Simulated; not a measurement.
Ge$_{4}$F$_{8}$ (charge −1): single-point calculation

System: Ge$_{4}$F$_{8}$, charge −1, multiplicity 2.
Method: UKS PBE0-D4/def2-SVP.

The geometry comes from this level: r2SCAN-D4/def2-SVP. Figures and captions count atoms from 1; the log counts them from 0 in places.

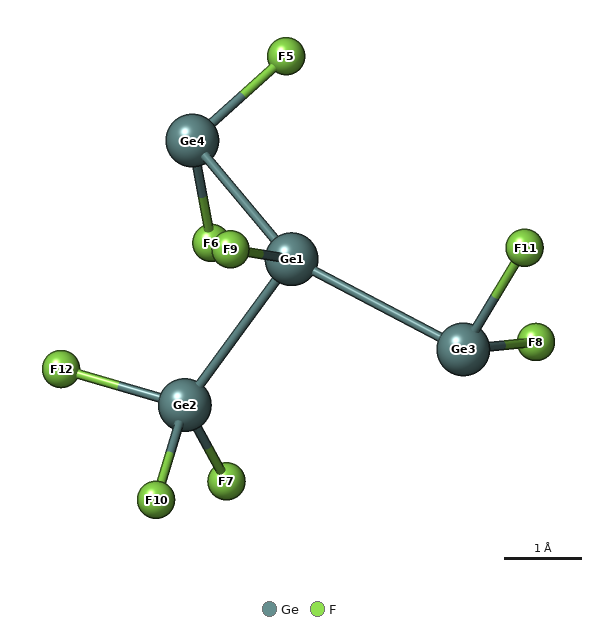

The input geometry (ball-and-stick view, seen at a tilt; atoms are numbered from 1 in the order of the input). Sticks mark near contacts. Bond lengths as drawn: F–Ge 1.74 to 1.80 Å and Ge–Ge 2.50 to 2.63 Å.

Input:
```yaml
crystal:
  periodic: [false, false, false]
  atoms:
    - {symbol: Ge, position_ang: [0.786698, -0.388422, -0.087951]}
    - {symbol: Ge, position_ang: [-0.498688, 1.750219, -0.148100]}
    - {symbol: Ge, position_ang: [0.938739, -0.899970, 2.476908]}
    - {symbol: Ge, position_ang: [-0.257088, -0.967725, -2.429722]}
    - {symbol: F, position_ang: [-0.621109, -2.703458, -2.368148]}
    - {symbol: F, position_ang: [-1.802297, -0.398347, -1.710343]}
    - {symbol: F, position_ang: [-2.095794, 1.848362, 0.543394]}
    - {symbol: F, position_ang: [-0.505779, -1.889051, 2.749431]}
    - {symbol: F, position_ang: [2.382739, 0.356223, -0.364657]}
    - {symbol: F, position_ang: [0.265331, 3.118780, 0.634234]}
    - {symbol: F, position_ang: [2.128100, -2.218075, 2.465854]}
    - {symbol: F, position_ang: [-0.720850, 2.391485, -1.760900]}
basis:
  gaussian: {orbitals: def2-SVP, initial_orbitals: start.molden}
total_charge: -1
magnetization: {spin_polarized: true, initial_magnetization: 1}
hamiltonian: {xc: pbe0, dispersion: d4}
scf: {omitted_lower_state_checks: [starts]}
output: {forces: true, orbitals: {seedname: orbitals}}
```

Run on 4 threads of Arm Neoverse V2, 23 GiB of memory available, shared host.

Command:
```bash
dft run in.yaml --threads 4 --pin off --events-out ev --progress --plain --max-ram 6963MiB
```

The program's output:
```
Functional definition: PBE0
  name "PBE0"
  cite "Adamo & Barone, J. Chem. Phys. 110, 6158 (1999) doi:10.1063/1.478522"
  cite "Perdew, Burke & Ernzerhof, Phys. Rev. Lett. 77, 3865 (1996) doi:10.1103/PhysRevLett.77.3865"
  parent pbe
  parameter a = 0.25
  parameter kappa = 0.804
  parameter beta = 0.06672455060314922
  exchange = (1 - a)*pbe_x(kappa = kappa, mu = beta*pi^2/3) + a*exact_x
  correlation = pbe_c(beta = beta)
these checks for a lower state are left out or cut short: starts
2275 factors; integrals over basis functions are off by at most 5.5e-4 eV
mean field evaluation 1: about -247724.7338 eV, gradient 5.4e0 eV
mean field evaluation 2: about -247724.8459 eV, gradient 1.3e-1 eV
mean field evaluation 4: about -247724.9232 eV, gradient 1.2e-3 eV
mean field -247724.92318191 eV, -9103.7230129514 hartree, gradient 1.9e-5 eV, S^2 0.772592; 0 other end points of the search recorded, 0 dependent functions left out
the calculation of the forces begins
reference -247724.92321720 eV, -9103.7230142483 hartree; 101, 100 occupied and 139, 140 virtual orbitals, 2275 factors
Total energy: -247725.36186585 eV, -9103.7391342887 hartree
Atom 0 at     0.786698    -0.388422    -0.087951 Å, force     0.101396     0.029083     0.007022 eV/Å
Atom 1 at    -0.498688     1.750219    -0.148100 Å, force    -0.093913     0.211979     0.005935 eV/Å
Atom 2 at     0.938739    -0.899970     2.476908 Å, force    -0.021952    -0.155949     0.045370 eV/Å
Atom 3 at    -0.257088    -0.967725    -2.429722 Å, force    -0.118009    -0.101677    -0.038106 eV/Å
Atom 4 at    -0.621109    -2.703458    -2.368148 Å, force     0.024372     0.067890    -0.009731 eV/Å
Atom 5 at    -1.802297    -0.398347    -1.710343 Å, force     0.070109    -0.039297    -0.031498 eV/Å
Atom 6 at    -2.095794     1.848362     0.543394 Å, force     0.107531    -0.013080    -0.026270 eV/Å
Atom 7 at    -0.505779    -1.889051     2.749431 Å, force     0.067861     0.059619    -0.009353 eV/Å
Atom 8 at     2.382739     0.356223    -0.364657 Å, force    -0.066206    -0.024059     0.002836 eV/Å
Atom 9 at     0.265331     3.118780     0.634234 Å, force    -0.044124    -0.086330    -0.041301 eV/Å
Atom 10 at     2.128100    -2.218075     2.465854 Å, force    -0.051564     0.074931     0.009055 eV/Å
Atom 11 at    -0.720850     2.391485    -1.760900 Å, force     0.024500    -0.023110     0.086042 eV/Å
Dipole moment:     0.340973     0.039328    -0.126064 e Å
Checks for a lower state left out: starts
```

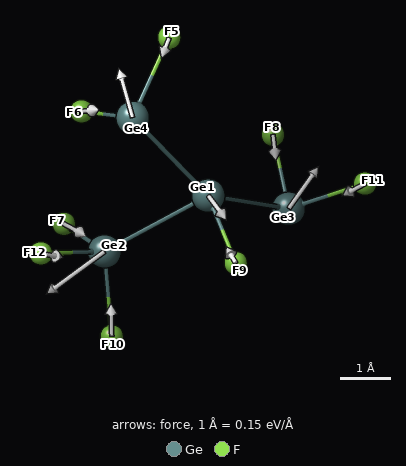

Forces on the atoms as white arrows (ball-and-stick view, seen at a tilt; atoms are numbered from 1 in the order of the input). The largest act on Ge2 (0.23 eV/Å); Ge3, Ge4 (0.16 eV/Å); F7 (0.11 eV/Å); Ge1 (0.11 eV/Å), among others. The geometry is not a stationary point of this energy.

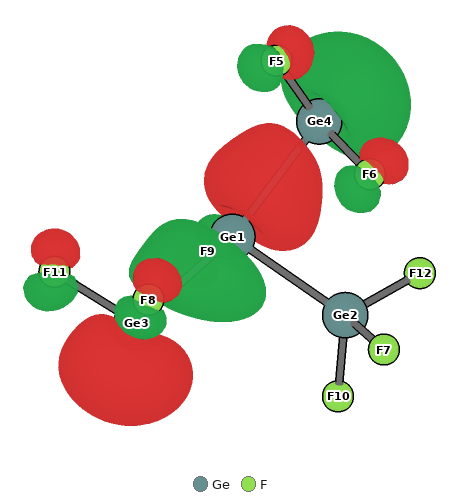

The HOMO (α) at ±0.1 Å⁻³ᐟ² (green and red are the two phases), seen at an oblique angle. Its weight (Hirshfeld) is mainly on Ge3 (30 %), Ge4 (30 %) and Ge1 (20 %). Its energy is −2.67 eV.

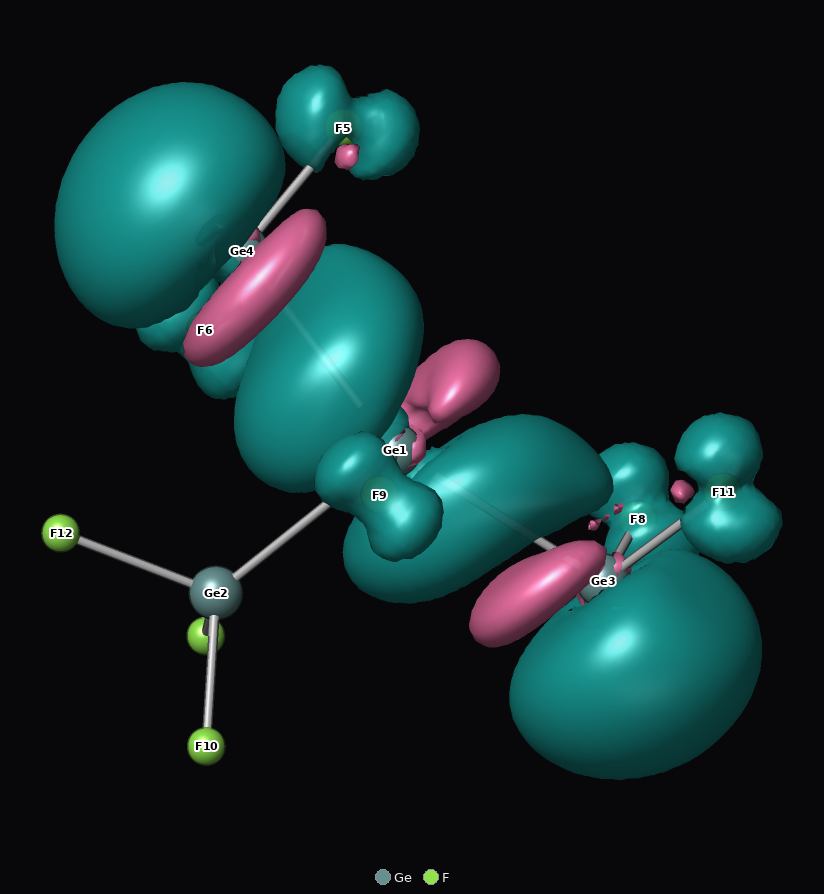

Isosurfaces of the spin density (α minus β) at +0.008 (teal) and −0.008 e/Å³ (pink), seen face on. The unpaired spin (1 electron) lies mostly on Ge3 (about 0.3), Ge4 (about 0.3) and Ge1 (about 0.2), in electrons by Hirshfeld's partition.

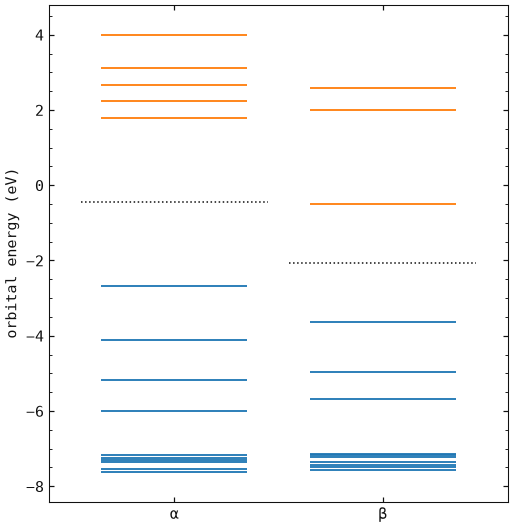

Orbital energies near the frontier for α and β spins; the dotted line parts filled from empty levels, and levels within 0.02 eV of each other stand side by side. α: highest filled −2.67 eV, lowest empty 1.78 eV, 4.45 eV apart; β: highest filled −3.64 eV, lowest empty −0.51 eV, 3.13 eV apart.

Results in brief:

| quantity | value |
| --- | --- |
| outcome | converged |
| total energy | −247725.3619 eV |
| mean-field energy | −247724.9232 eV |
| dispersion energy | −0.4386 eV |
| ⟨S²⟩ | 0.773 |
| SCF solution under orbital rotations | stable |
| HOMO (either spin) | −2.67 eV |
| LUMO (either spin) | −0.51 eV |
| largest force (length of the vector) | 0.232 eV/Å |
| wall time | 21 s (CPU time 80 s) |
| peak memory | 1.6 GiB |
